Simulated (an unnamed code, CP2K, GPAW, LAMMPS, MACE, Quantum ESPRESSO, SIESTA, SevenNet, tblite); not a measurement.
## Quantum ESPRESSO runs on glassy 97GeO2-3Na2O (mol %) (93 atoms)

Aim: run glassy 97GeO2-3Na2O (mol %) (93 atoms) in Quantum ESPRESSO and see how near its forces come to a plane-wave reference.

Program: Quantum ESPRESSO 7.5. Level of theory: the method is named at each step. Results are calculated unless marked as measured.

## 1. Starting point

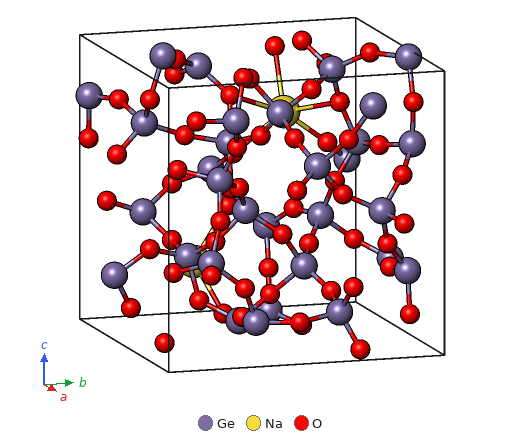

Start, viewed slightly off an axis; germanium purple, sodium yellow, oxygen red. Bonds to atoms that aren't drawn are left out. Some periodic images of atoms are drawn too.

The cell holds 93 atoms: 30 Ge, 2 Na and 61 O. Its edges and angles: a = 11.292 Å, b = 11.292 Å, c = 11.292 Å, α = 90.0°, β = 90.0°, γ = 90.0°. 93 atoms (30 Ge, 2 Na, 61 O) placed at random at 3.66 g/cm³, melted at 4000 K for 10 ps at fixed volume with the Morse and Coulomb pair potential with partial charges (Pedone, Malavasi, Menziani, Cormack and Segre, J. Phys. Chem. B 110, 11780 (2006)). Quenched from 4000 K to 300 K at 60 K/ps and fixed volume, held 10 ps at zero pressure.

The yardstick, on the same geometry:

| Item | Value |
| --- | --- |
| method | Kohn-Sham DFT, PBE, PAW, plane waves (unnamed code); cutoff 420 eV, Γ point, fermi-dirac smearing of 0.05 eV; PAW set soft_2 |
| r.m.s. force component | 1.225 eV/Å |
| longest force | 4.214 eV/Å |
| pressure | 7.004 GPa |
| gap (highest filled to lowest empty level) | 0.96 eV |
| SCF cycles | 9 |
| time | 23 s on 4 threads of Arm Neoverse V2, shared host |
| CPU time | 89 s |

## 2. PBE, sssp-1.3.0-efficiency, 60/480 Ry

Method: Kohn-Sham DFT, PBE, SSSP efficiency 1.3.0 pseudopotentials, plane waves.

Contents of pw.in:

```
&control
  calculation = 'scf'
  pseudo_dir = './pseudo'
  outdir = './tmp'
  disk_io = 'none'
  tprnfor = .true.
  tstress = .true.
/
&system
  ibrav = 0
  nat = 93
  ntyp = 3
  ecutwfc = 60
  ecutrho = 480
  nosym = .true.
  occupations = 'smearing'
  smearing = 'fd'
  degauss = 0.003675
/
&electrons
  conv_thr = 4.6e-07
  electron_maxstep = 100
  mixing_beta = 0.4
  mixing_mode = 'plain'
  diagonalization = 'david'
/
ATOMIC_SPECIES
Ge 72.630 Ge.upf
Na 22.990 Na.upf
O 15.999 O.upf
CELL_PARAMETERS angstrom
11.29216 0.00000 0.00000
0.00000 11.29216 0.00000
0.00000 0.00000 11.29216
ATOMIC_POSITIONS crystal
Ge 0.91449 0.27161 0.85139
Ge 0.31421 0.77111 0.37747
Ge 0.03272 0.02333 0.79074
Ge 0.96620 0.75284 0.88575
Ge 0.30684 0.13518 0.73918
Ge 0.56838 0.54341 0.79818
Ge 0.55162 0.63563 0.25226
Ge 0.81606 0.83314 0.48359
Ge 0.53940 0.42744 0.45779
Ge 0.12998 0.18723 0.39020
Ge 0.06013 0.45598 0.51107
Ge 0.39809 0.99732 0.22905
Ge 0.69186 0.96537 0.24170
Ge 0.66797 0.98985 0.68234
Ge 0.81698 0.67839 0.13687
Ge 0.52005 0.40952 0.06699
Ge 0.06672 0.65490 0.30130
Ge 0.84496 0.20427 0.34155
Ge 0.40380 0.17167 0.99109
Ge 0.38548 0.88113 0.64293
Ge 0.39220 0.26427 0.27817
Ge 0.31689 0.43933 0.65407
Ge 0.62145 0.99168 0.97832
Ge 0.74245 0.26821 0.61139
Ge 0.08386 0.94160 0.52255
Ge 0.83225 0.59365 0.65817
Ge 0.20071 0.62090 0.03101
Ge 0.80519 0.37962 0.11701
Ge 0.42436 0.77746 0.91174
Ge 0.18902 0.36865 0.90328
Na 0.18480 0.67942 0.72333
Na 0.09044 0.38532 0.19627
O 0.70400 0.55176 0.73450
O 0.19796 0.45730 0.02867
O 0.03772 0.52336 0.37517
O 0.50368 0.88995 0.97844
O 0.39574 0.42033 0.50836
O 0.74762 0.87488 0.35292
O 0.17084 0.08624 0.79982
O 0.30400 0.89584 0.28528
O 0.05113 0.32649 0.85074
O 0.36646 0.82428 0.78287
O 0.33591 0.02651 0.63999
O 0.09221 0.67709 0.93631
O 0.38513 0.80086 0.51030
O 0.54072 0.91163 0.65823
O 0.15091 0.04951 0.44142
O 0.48470 0.53353 0.14688
O 0.67333 0.13740 0.64248
O 0.93452 0.48711 0.59722
O 0.82149 0.30568 0.74073
O 0.64255 0.37046 0.55963
O 0.18331 0.49766 0.58717
O 0.08681 0.30612 0.47506
O 0.01120 0.89005 0.84818
O 0.93005 0.12370 0.86184
[... 33 atom lines left out ...]
O 0.68614 0.98873 0.83226
O 0.99030 0.15881 0.32878
O 0.28149 0.25768 0.95054
O 0.23946 0.25634 0.30772
K_POINTS gamma
```

On the command line:

```console
> OMP_NUM_THREADS=1 mpirun -np 4 pw.x -in pw.in > output.txt
```

What it wrote:

```text
Program PWSCF
     gamma-point specific algorithms are used
     one sub-group per band group will be used
     scalapack distributed-memory algorithm (size of sub-group:  2*  2 procs)
     Parallelization info
     sticks:   dense  smooth     PW     G-vecs:    dense   smooth      PW
     Min        4350    2173    545               431357   152480   19100
     Max        4357    2180    548               431364   152482   19102
     Sum       17409    8701   2185              1725445   609925   76405
     bravais-lattice index     =            0
     lattice parameter (alat)  =      21.3391  a.u.
     unit-cell volume          =    9716.8986 (a.u.)^3
     number of atoms/cell      =           93
     number of atomic types    =            3
     number of electrons       =       804.00
     number of Kohn-Sham states=          482
     kinetic-energy cutoff     =      60.0000  Ry
     charge density cutoff     =     480.0000  Ry
     scf convergence threshold =      4.6E-07
     mixing beta               =       0.4000
     number of iterations used =            8  plain     mixing
     Exchange-correlation= SLA  PW   PBX  PBC
                           (   1   4   3   4   0   0   0)
     crystal axes: (cart. coord. in units of alat)
               a(1) = (   1.000000   0.000000   0.000000 )
               a(2) = (   0.000000   1.000000   0.000000 )
               a(3) = (   0.000000   0.000000   1.000000 )
     reciprocal axes: (cart. coord. in units 2 pi/alat)
               b(1) = (  1.000000  0.000000  0.000000 )
               b(2) = (  0.000000  1.000000  0.000000 )
               b(3) = (  0.000000  0.000000  1.000000 )
     PseudoPot. # 1 for Ge:
     Pseudo is Ultrasoft + core correction, Zval = 14.0
     PseudoPot. # 2 for Na:
     Pseudo is Ultrasoft, Zval =  9.0
     PseudoPot. # 3 for O :
     Pseudo is Projector augmented-wave + core cor, Zval =  6.0
     atomic species   valence    mass     pseudopotential
     Ge               14.00    72.63000     Ge( 1.00)
     Na                9.00    22.99000     Na( 1.00)
     O                 6.00    15.99900     O ( 1.00)
     No symmetry found
   Cartesian axes
     number of k points=     1  Fermi-Dirac smearing, width (Ry)=  0.0037
                       cart. coord. in units 2pi/alat
        k(    1) = (   0.0000000   0.0000000   0.0000000), wk =   2.0000000
     Dense  grid:   862723 G-vectors     FFT dimensions: ( 150, 150, 150)
     Smooth grid:   304963 G-vectors     FFT dimensions: ( 108, 108, 108)
     Check: negative core charge=   -0.000001
     Initial potential from superposition of free atoms
     starting charge     803.9611, renormalised to     804.0000
     Starting wfcs are  524 randomized atomic wfcs
     Self-consistent Calculation
     iteration #  1     ecut=    60.00 Ry     beta= 0.40
     total energy              =   -9136.20357232 Ry
     estimated scf accuracy    <      26.26091254 Ry
     iteration #  2     ecut=    60.00 Ry     beta= 0.40
     total energy              =   -9142.55348308 Ry
     estimated scf accuracy    <       1.06406591 Ry
     iteration #  3     ecut=    60.00 Ry     beta= 0.40
     total energy              =   -9142.55578569 Ry
     estimated scf accuracy    <       0.32286894 Ry
     iteration #  4     ecut=    60.00 Ry     beta= 0.40
     total energy              =   -9142.58375735 Ry
     estimated scf accuracy    <       0.08444545 Ry
     iteration #  5     ecut=    60.00 Ry     beta= 0.40
     total energy              =   -9142.58701283 Ry
     estimated scf accuracy    <       0.02040549 Ry
     iteration #  6     ecut=    60.00 Ry     beta= 0.40
     total energy              =   -9142.58904862 Ry
     estimated scf accuracy    <       0.00162902 Ry
     iteration #  7     ecut=    60.00 Ry     beta= 0.40
     total energy              =   -9142.58967669 Ry
     estimated scf accuracy    <       0.00081357 Ry
     iteration #  8     ecut=    60.00 Ry     beta= 0.40
     total energy              =   -9142.58973035 Ry
     estimated scf accuracy    <       0.00009851 Ry
     iteration #  9     ecut=    60.00 Ry     beta= 0.40
     total energy              =   -9142.58975637 Ry
     estimated scf accuracy    <       0.00000348 Ry
     iteration # 10     ecut=    60.00 Ry     beta= 0.40
     total energy              =   -9142.58975806 Ry
     estimated scf accuracy    <       0.00000068 Ry
     iteration # 11     ecut=    60.00 Ry     beta= 0.40
     End of self-consistent calculation
          k = 0.0000 0.0000 0.0000 ( 38203 PWs)   bands (ev):
   -47.6308 -46.5389 -21.6919 -21.6080 -21.5994 -21.5534 -21.5169 -21.4635
   -21.4489 -21.4337 -21.4148 -21.4044 -21.3736 -21.3549 -21.3339 -21.2986
   -21.2690 -21.2617 -21.2500 -21.2459 -21.2363 -21.2232 -21.1674 -21.1531
   -21.1414 -21.1340 -21.1273 -21.1180 -21.1047 -21.0979 -21.0867 -21.0842
   -21.0741 -21.0670 -21.0578 -21.0457 -21.0390 -21.0318 -21.0276 -21.0141
   -21.0117 -20.9902 -20.9735 -20.9529 -20.9507 -20.9440 -20.9412 -20.9135
   -20.9056 -20.8993 -20.8731 -20.8644 -20.8565 -20.8517 -20.8411 -20.8375
   -20.8336 -20.8216 -20.8087 -20.8071 -20.7985 -20.7900 -20.7843 -20.7821
   -20.7753 -20.7688 -20.7579 -20.7511 -20.7441 -20.7208 -20.6998 -20.6958
   -20.6789 -20.6692 -20.6687 -20.6566 -20.6557 -20.6523 -20.6496 -20.6389
   -20.6213 -20.6138 -20.6028 -20.5990 -20.5931 -20.5920 -20.5682 -20.5656
   -20.5510 -20.5446 -20.5436 -20.5399 -20.5330 -20.5219 -20.5191 -20.5005
[...]
10.8552  10.8738  10.9257  11.0394  11.0547  11.1287  11.1785  11.2420
    11.3377  11.3736  11.3794  11.4393  11.4963  11.5167  11.5720  11.6406
    11.6506  11.7263  11.7930  11.8800  11.8983  11.9113  11.9463  11.9600
    11.9817  12.0399  12.0935  12.1070  12.1377  12.2522  12.3155  12.3911
    12.4419  12.4573  12.4819  12.5642  12.6073  12.6462  12.6966  12.7085
    12.7864  12.8048
     the Fermi energy is     4.5004 ev
!    total energy              =   -9142.58975856 Ry
     estimated scf accuracy    <       0.00000010 Ry
     smearing contrib. (-TS)   =      -0.00001173 Ry
     internal energy E=F+TS    =   -9142.58974683 Ry
     The total energy is F=E-TS. E is the sum of the following terms:
     one-electron contribution =   -7055.05141490 Ry
     hartree contribution      =    4083.76702383 Ry
     xc contribution           =   -2241.25650080 Ry
     ewald contribution        =   -3350.25197731 Ry
     one-center paw contrib.   =    -579.79687766 Ry
     convergence has been achieved in  11 iterations
     Forces acting on atoms (cartesian axes, Ry/au):
     atom    1 type  1   force =    -0.04780303   -0.01083483    0.09269225
     atom    2 type  1   force =     0.10159589    0.09154481    0.01781817
     atom    3 type  1   force =     0.00137005    0.13903097   -0.08571624
     atom    4 type  1   force =    -0.05646308   -0.06736524    0.08435181
     atom    5 type  1   force =    -0.08748276    0.06763032   -0.03254702
     atom    6 type  1   force =    -0.12458098   -0.04556417    0.03945113
     atom    7 type  1   force =    -0.07422824   -0.11981374    0.01166917
     atom    8 type  1   force =     0.02806393    0.02674227   -0.00294260
     atom    9 type  1   force =    -0.02753178   -0.00911424    0.05728355
     atom   10 type  1   force =    -0.05277627    0.02424841    0.01741118
     atom   11 type  1   force =     0.00520407   -0.05741322    0.01670865
     atom   12 type  1   force =     0.02527716    0.06188590   -0.05702887
[...]
atom   89 type  3   force =     0.03640003   -0.03433732   -0.05002490
     atom   90 type  3   force =     0.02932283   -0.00860041    0.12298303
     atom   91 type  3   force =     0.01715072   -0.02925348   -0.06286914
     atom   92 type  3   force =    -0.03220780   -0.00203583    0.01744448
     atom   93 type  3   force =    -0.02851116    0.06183157   -0.05569647
     Total force =     0.790808     Total SCF correction =     0.001156
     Computing stress (Cartesian axis) and pressure
          total   stress  (Ry/bohr**3)                   (kbar)     P=       64.23
   0.00042914  -0.00003263   0.00005299           63.13       -4.80        7.80
  -0.00003263   0.00049097   0.00008370           -4.80       72.22       12.31
   0.00005299   0.00008370   0.00038969            7.80       12.31       57.32
     Message from routine punch:
     Nothing written, as per user request (disk_io='none')
```

Banners, paths, timers and routine set-up lines are dropped from the logs unmarked, and long logs keep their key lines alone; longer cuts are marked.

Compared with the plane-wave run:

```yaml
r_m_s_force_component: 1.217 eV/Å
r_m_s_difference_of_force_components: 14.32 meV/Å
longest_difference_of_force_vectors: 46.94 meV/Å
force_difference_over_r_m_s_force: 1.169 %
slope_of_forces_against_the_reference_s: 0.9938
correlation_of_force_components: 1
spacing_of_highest_filled_and_lowest_empty_level: 0.9486 eV
gap_difference: -0.0114 eV
pressure: 6.422 GPa
pressure_difference: -0.5818 GPa
```

Length of the force difference by element (eV/Å):

| element | atoms | mean | most |
| --- | --- | --- | --- |
| Ge | 30 | 0.018 | 0.038 |
| Na | 2 | 0.0094 | 0.0094 |
| O | 61 | 0.026 | 0.047 |

Levels nearest the highest filled one (eV from it): -1.23, -1.19, -1.17, -1.14, -1.04, -0.96, -0.86, -0.78, -0.68, -0.57, -0.30, 0.00, 0.95, 2.18, 2.39, 2.69, 2.85, 2.99, 3.03, 3.20, 3.54, 3.73, 3.86, 3.96.

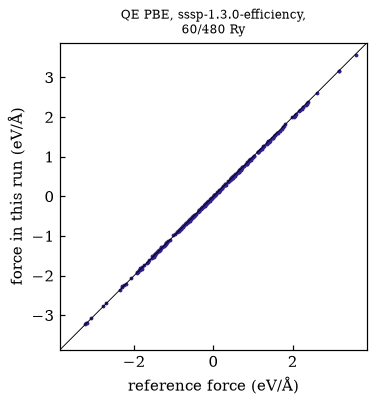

Force components against those of the reference; the line marks equality.

Local excerpt of 9 atoms (numbers count through the whole input) about O46, picked at random; x, y, z are measured from there.

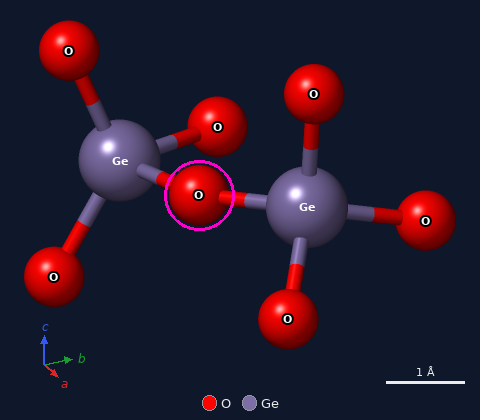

The atoms of the table, within 3.0 Å (arrows a, b, c point along x, y, z); some may hide others; the central atom is ringed.

| atom | x | y | z | distance (Å) | Fx | Fy | Fz (eV/Å) |
| --- | --- | --- | --- | --- | --- | --- | --- |
| O46 | 0.00 | 0.00 | 0.00 | 0.00 | -0.59 | -0.85 | -0.70 |
| Ge14 | 1.44 | 0.88 | 0.27 | 1.71 | -1.10 | 0.06 | -0.58 |
| Ge20 | -1.75 | -0.34 | -0.17 | 1.79 | 0.48 | 1.82 | -0.91 |
| O42 | -1.97 | -0.99 | 1.41 | 2.61 | -2.69 | -0.58 | -0.65 |
| O43 | -2.31 | 1.30 | -0.21 | 2.66 | 0.02 | -0.24 | -2.27 |
| O90 | 1.64 | 0.87 | 1.97 | 2.70 | 0.75 | -0.22 | 3.16 |
| O65 | 2.62 | 0.10 | -0.70 | 2.71 | 0.20 | 0.96 | 1.23 |
| O45 | -1.76 | -1.25 | -1.67 | 2.73 | 0.63 | -0.49 | 0.44 |
| O49 | 1.50 | 2.55 | -0.18 | 2.96 | -0.98 | 0.13 | -0.03 |

Forces lie 1.2 % from the reference's.

## 3. Another try, on a changed input

pw.in, as its differences from that of step 2:

```diff
@@ -10,3 +10,3 @@
   ibrav = 0
-  nat = 93
+  nat = 94
   ntyp = 3
@@ -21,3 +21,3 @@
   conv_thr = 4.6e-07
-  electron_maxstep = 100
+  electron_maxstep = 50
   mixing_beta = 0.4
```

What it wrote:

```text
Program PWSCF
 %%%%%%%%%%%%%%%%%%%%%%%%%%%%%%%%%%%%%%%%%%%%%%%%%%%%%%%%%%%%%%%%%%%%%%%%%%%%%%
     Error in routine read_cards (94):
     wrong number of columns in ATOMIC_POSITIONS
 %%%%%%%%%%%%%%%%%%%%%%%%%%%%%%%%%%%%%%%%%%%%%%%%%%%%%%%%%%%%%%%%%%%%%%%%%%%%%%
```

The program stopped at the start. The fault in the input: a wrong count of atoms (nat = 93 written as nat = 94).

## 4. Outcome

```
force difference from the reference : QE PBE, sssp-1.3.0-efficiency, 60/480 Ry, 1.2 %
```

**Reading.** PBE on plane waves or a grid with other potentials, cutoffs or grids differs from the reference by 1.2 % (QE PBE, sssp-1.3.0-efficiency, 60/480 Ry) of the r.m.s. force; this holds the reference's own error, so differences of a few per cent don't tell which side is nearer the exact PBE result (QE's 60 Ry are 816 eV, against the reference's 420 eV). PBE gaps agree with the reference's 0.96 eV within 0.012 eV. The quench rate of 60 K/ps is many orders above laboratory rates, so the cell is likely richer in defects and strain than a real sample. The network of bonds at the start is that of the classical potential that made the cell, and needn't be the one that DFT or experiment would give. The electronic-structure runs sample only Γ, in a cell whose shortest periodic width is 11 Å.

[Also dropped from logs without a mark: logging warnings of Python, and SIESTA's first energy breakdown and zero terms.]

[Logs are printed without paths, hosts, clocks, repeated set-up lines and the standing remarks that a program may print on its own settings, such as how far it seeks lower states.]

[Hosts, paths, dates, database ids (printed as entryN), source tags and the programs' standing remarks are cut or masked in the printed files.]
